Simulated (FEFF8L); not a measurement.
# EXAFS of CsCdF₃ at the Cd K edge

CsCdF₃ (space group Pm3̄m, No. 221); a = 4.487 Å. The EXAFS of the Cd atoms was computed with FEFF from the structure: scattering paths within 4.6 Å, amplitude factor 1. Left: the oscillations, weighted by k². Right: the size of their Fourier transform over k from 3 to 14.5 1/Å. Ticks at the foot mark the neighbours' distances.

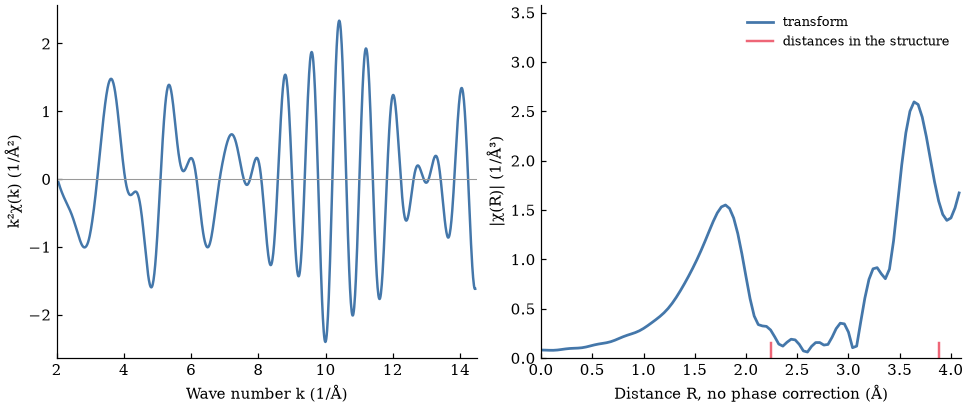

The transform's first clear peak stands at 1.79 Å, 0.45 Å short of the nearest shell (six F at 2.24 Å): without a phase correction peaks appear at too small a distance. Farther out follow eight Cs at 3.89 Å. The highest peak lies at 3.65 Å. The damping is that of 77 K in a Debye model with an assumed Debye temperature of 340 K. One Debye temperature serves for all pairs, so stiff bonds are damped too much and soft ones too little. The cell is a computed one, so distances may differ a little from measured ones.

Run time: 8.8 s on 1 thread of Arm Neoverse V2, shared host (FEFF8L, EXAFS paths, CsCdF3, core hole full).
